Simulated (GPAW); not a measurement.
**Dielectric function and optical constants of MgS (Niningerite)**

Aim: the dielectric function of MgS (Niningerite), and the optical constants that follow from it.

Method: DFT, PBE, plane-wave PAW (GPAW data sets), scalar-relativistic, RPA, optical limit, in GPAW 26.7.0.

### 1. The structure

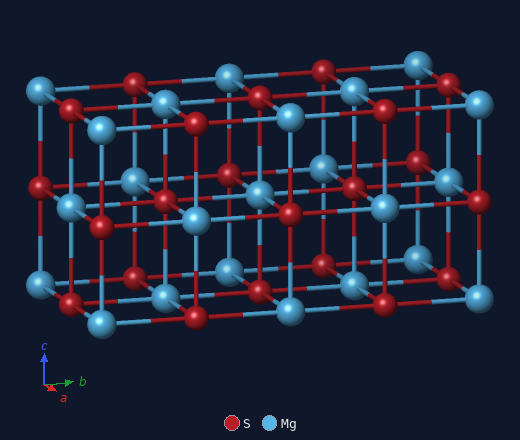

The starting structure, seen slightly off an axis (sulfur red, magnesium blue). 1×2×1 cells are drawn. This picture shows the conventional cell, with its axes. Some periodic images of atoms are drawn too.

As a file:

```
S Mg
1.0
     0.00000    2.60165    2.60165
     2.60165    0.00000    2.60165
     2.60165    2.60165    0.00000
S Mg
1 1
Direct
  0.50000 0.50000 0.50000
  0.00000 0.00000 0.00000
```

### 2. Bands for the response

The response needs many more empty bands than the density does.

This step: DFT, PBE, plane-wave PAW (GPAW data sets), scalar-relativistic, bands at fixed density (GPAW 26.7.0).

File nscf.py:

```python
from ase.dft.bandgap import bandgap
from gpaw import GPAW, FermiDirac

calc = GPAW('gs.gpw').fixed_density(kpts={'size': (12, 12, 12), 'gamma': True}, nbands=33, convergence={'bands': 27},
                                    occupations=FermiDirac(0.001), txt='nscf.txt')
print('gap (eV)', bandgap(calc, output=None)[0])
print('direct gap (eV)', bandgap(calc, direct=True, output=None)[0])
print('top band over the Fermi level (eV)', min(calc.get_eigenvalues(kpt=k)[26] for k in range(len(calc.get_ibz_k_points()))) - calc.get_fermi_level())
calc.write('full.gpw', mode='all')
```

The run is started by

```console
$ OMP_NUM_THREADS=1 python nscf.py
```

Numbers of over 12 decimals in the logs are rounded to 6 here.

The log of the run:

```text
Diagonalizing LCAO Hamiltonian
Converting LCAO to pw mode
convergence criteria:
- Maximum integral of absolute [eigenst]ate change: 4e-08 eV^2 / valence electron
maximum number of iterations: 150

SCF iterations
|iter     |      energy | eigst |  dens |
|iter:   1||             | +3.16 |       |
|iter:   2||             | +1.62 |       |
|iter:   3||             | -0.09 |       |
|iter:   4||             | -1.84 |       |
|iter:   5||             | -3.53 |       |
|iter:   6||             | -5.03 |       |
|iter:   7||             | -6.54 |       |
|iter:   8||             | -7.46c|       |
SCF steps: 8
  __  _  _
 | _ |_)|_||  |
 |__||  | ||/\| - 26.7.0

Versions:
  Python: 3.12.14
  ASE:    3.29.0
  Numpy:  2.5.5
  Scipy:  1.18.1
  Libxc:  7.0.0

Input parameters:
  mode=PW(ecut=500.0),
  convergence={'bands': 27},
  gpts=array([20, 20, 20]),
  kpts=MonkhorstPack(size=(12, 12, 12), gamma=True),
  maxiter=150,
  nbands=33,
  occupations=Occupations(name='fermi-dirac', width=0.001, fixmagmom=False),
  parallel={},
  xc=XC(name='PBE')

--- standard output ---
gap (eV) 2.793744
direct gap (eV) 3.724336
top band over the Fermi level (eV) 27.447084
```

Wall time 29 s (1 thread of Arm Neoverse V1, shared host); peak memory 0.18 GiB.

This step gave:

- gap on the k-mesh: 2.794 eV
- direct gap on the mesh: 3.724 eV

### 3. Dielectric function, RPA

Transitions between filled and empty bands, summed over the zone, give the optical response, so mesh, band count and broadening shape it.

The induced potential is part of this response.

This step: DFT, PBE, plane-wave PAW (GPAW data sets), scalar-relativistic, RPA, optical limit (GPAW 26.7.0).

File df.py:

```python
from gpaw.response.df import DielectricFunction

df = DielectricFunction('full.gpw', frequencies={'type': 'nonlinear', 'domega0': 0.03, 'omega2': 8},
                        ecut=50,
                        eta=0.15,
                        nbands=27,
                        txt='df.txt')
for direction in ['x']:
    df.get_dielectric_function(xc='RPA', direction=direction, filename=f'df_{direction}.csv')
```

The run is started by

```console
$ OMP_NUM_THREADS=1 python df.py
```

The log of the run:

```text
Using integrator: PointIntegrator
NonLinearFrequencyDescriptor(from 0.000 to 109.149 eV, 548 points)
Nonperiodic BCs:  [False False False]
Using integrator: PointIntegrator
NonLinearFrequencyDescriptor(from 0.000 to 109.149 eV, 548 points)
Nonperiodic BCs:  [False False False]

Calculating chi0 body with:
    Ground state adapter containing:
    Number of spins: 1
    Number of kpoints: 1728
    Number of irreducible kpoints: 72
    Number of completely occupied states: 8
    Number of partially occupied states: 8

    Linear response parametrization:
    q_c: [0.0, 0.0, 0.0]
    Number of frequency points: 548
    Planewave cutoff: 50.0
    Number of bands: 27
    Number of planewaves: 27
    Broadening (eta): 0.15

Integrating chi0 body.

Symmetries of q_c:
    Direct symmetries (Uq -> q): 48
    Indirect symmetries (TUq -> q): 0
In total 48 allowed symmetries.

72 groups of equivalent kpoints. 95.833333% reduction.

Integral kind: spectral function

Calculating chi0 optical extensions with:
    Ground state adapter containing:
    Number of spins: 1
    Number of kpoints: 1728
    Number of irreducible kpoints: 72
    Number of completely occupied states: 8
    Number of partially occupied states: 8

    Linear response parametrization:
    Number of frequency points: 548
    Planewave cutoff: 50.0
    Number of bands: 27
    Number of planewaves: 27
    Broadening (eta): 0.15
Integrating chi0 head and wings.

Symmetries of q_c:
    Direct symmetries (Uq -> q): 48
    Indirect symmetries (TUq -> q): 0
In total 48 allowed symmetries.

72 groups of equivalent kpoints. 95.833333% reduction.

Integral kind: spectral function wings
```

Wall time 6.5 s (1 thread); peak memory 0.22 GiB.

This step gave:

* electronic dielectric constant ε∞, mean over x, y and z (by symmetry where fewer were run): 5.007
* main peak of Im epsilon, first axis: 6.235 eV

Values under the direct gap are tails of Lorentzian lines. Table of Im ε, E ∥ x by photon energy; read off at these points:

```
photon energy (eV)  Im ε, E ∥ x
              0.00            0
              0.50       0.0139
              1.00       0.0290
              1.50       0.0469
              2.00       0.0702
              2.50        0.104
              3.00        0.160
              3.50        0.307
              4.00        0.704
              4.50         1.83
              5.00         4.47
              5.50         8.05
              6.00         10.8
              6.23         12.9
              6.50         8.04
              7.00         6.58
              7.50         5.60
              8.00         5.19
              8.50         6.55
              9.00         4.02
              9.50         3.14
             10.00         3.00
             10.50         2.73
             11.00         2.45
             11.50         2.18
             12.00         1.79
             12.50         1.49
             13.00         1.34
             13.50         1.37
```

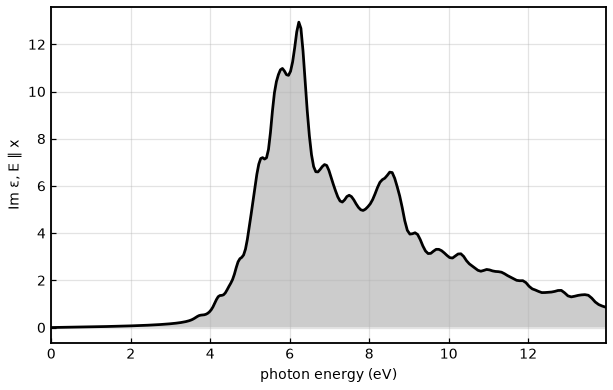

Im ε, E ∥ x against photon energy.

Re ε, E ∥ x against photon energy:

```
photon energy (eV)  Re ε, E ∥ x
                 0         5.01
                 1         5.10
                 2         5.42
                 3         6.13
                 4         7.87
                 5         10.8
                 6         5.27
                 7      -0.0884
                 8        0.921
                 9        -1.80
                10        -1.12
                11        -1.01
                12        -1.21
                13       -0.922
```

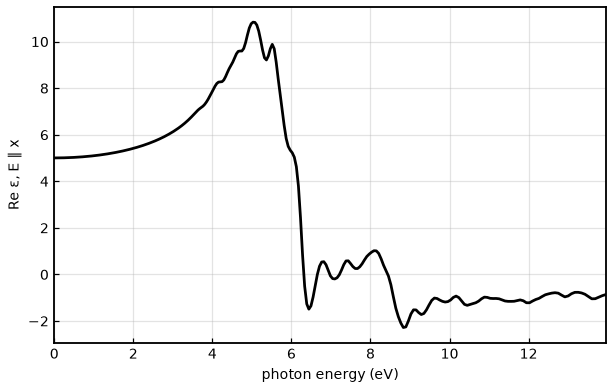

Re ε, E ∥ x, plotted against photon energy.

The loss function −Im 1/ε at q → 0, E ∥ x has structure finer than the step of the table below, so its rows give means over 1 eV, whole bins alone (the curve runs from 0 to 14.0 eV). Peaks (eV: height): 13.2: 0.565.

Values under the direct gap are tails of Lorentzian lines. The loss function −Im 1/ε at q → 0, E ∥ x by energy loss; means over each step:

```
energy loss (eV)  loss function −Im 1/ε at q → 0, E ∥ x
               1                                0.00112
               2                                0.00241
               3                                0.00442
               4                                 0.0134
               5                                 0.0363
               6                                 0.0738
               7                                  0.160
               8                                  0.178
               9                                  0.197
              10                                  0.286
              11                                  0.343
              12                                  0.413
              13                                  0.521
```

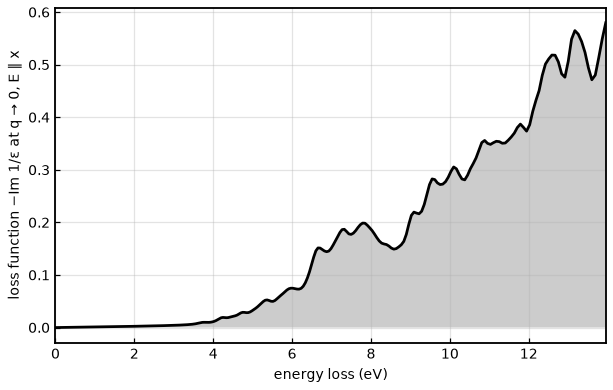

Loss function −Im 1/ε at q → 0, E ∥ x against energy loss.

Refractive index n and extinction k against photon energy:

```
photon energy (eV)      n        k
                 0   2.24        0
                 1   2.26  0.00641
                 2   2.33   0.0151
                 3   2.48   0.0323
                 4   2.81    0.125
                 5   3.35    0.667
                 6   2.94     1.84
                 7   1.80     1.83
                 8   1.76     1.47
                 9   1.14     1.76
                10   1.02     1.47
                11  0.905     1.35
                12  0.689     1.30
                13  0.594     1.13
```

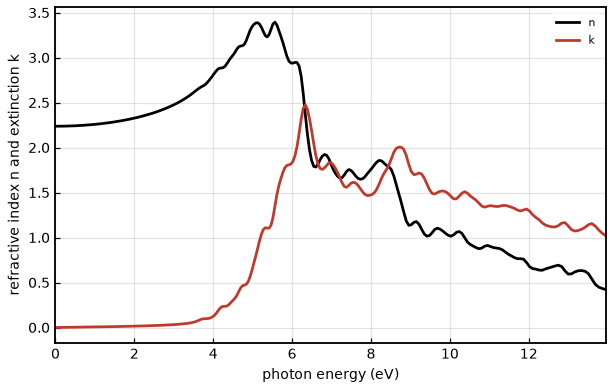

Refractive index n and extinction k against photon energy.

The reflectivity at normal incidence, E ∥ x has structure finer than the step of the table below, so its rows give means over 1 eV, whole bins alone (the curve runs from 0 to 14.0 eV). Peaks (eV: height): 6.3: 45.8, 8.8: 43.8, 10.4: 37.0, 12.0: 39.7, 13.0: 37.7.

Table of reflectivity at normal incidence, E ∥ x by photon energy; means over each step:

```
photon energy (eV)  reflectivity at normal incidence, E ∥ x (%)
                 1                                         14.9
                 2                                         16.0
                 3                                         18.1
                 4                                         22.6
                 5                                         30.2
                 6                                         39.8
                 7                                         34.1
                 8                                         30.6
                 9                                         40.1
                10                                         34.6
                11                                         34.9
                12                                         37.2
                13                                         35.0
```

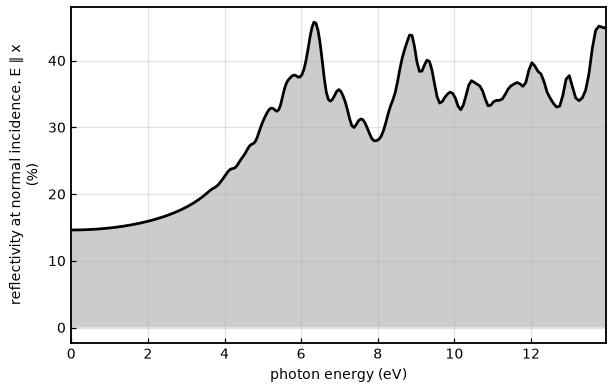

Reflectivity at normal incidence, E ∥ x, plotted against photon energy.

From ε follow the optical constants at some laser and lamp lines:

```
wavelength (nm)     n      k  R (%)     1/α
           1550  2.25  0.005   14.8   24 µm
            800  2.29  0.011   15.4  6.0 µm
            532  2.37  0.019   16.5  2.2 µm
            450  2.43  0.026   17.4  1.4 µm
            405  2.49  0.034   18.2  945 nm
            365  2.58  0.049   19.5  587 nm
            308  2.82  0.134   22.8  183 nm
```

Below the direct gap, k and the depth come from the tails of the Lorentzian lines, not from transitions.

Rows near the edge hang on the gap, which this functional as a rule makes too small, and phonon-assisted absorption is left out.

### 4. Outcome

| Item | Value |
| --- | --- |
| electronic dielectric constant ε∞, mean over x, y and z (by symmetry where fewer were run) (RPA) | 5.01 |
| main peak of Im epsilon, first axis | 6.23 eV |

What this shows: At this level (PBE, RPA) MgS has ε∞ = 5.01 and n = 2.25 at 1550 nm, and Im ε peaks at 6.2 eV. On the mesh the gap is 2.79 eV and the least direct gap 3.72 eV, so on this mesh the band edges lie at different points. Local fields change the static value along x from 5.85 to 5.01 (-14 %). Distinct maxima of Im ε, read by a parabola through the highest points, lie at 6.23 eV (13) and 8.54 eV (6.6). Excitons and phonon-assisted transitions are missing; PBE gaps are as a rule too small, which pulls the onset down and ε∞ up. The sum runs over mesh points, so small or evenly spaced maxima can still be ripples of the mesh.

[Machine, clock and banner lines and Python warnings are left out of the logs.]

[Logs are printed without paths, hosts, clocks, repeated set-up lines and the standing remarks that a program may print on its own settings, such as how far it seeks lower states.]

[Hosts, paths, dates, database ids (printed as entryN), source tags and the programs' standing remarks are cut or masked in the printed files.]
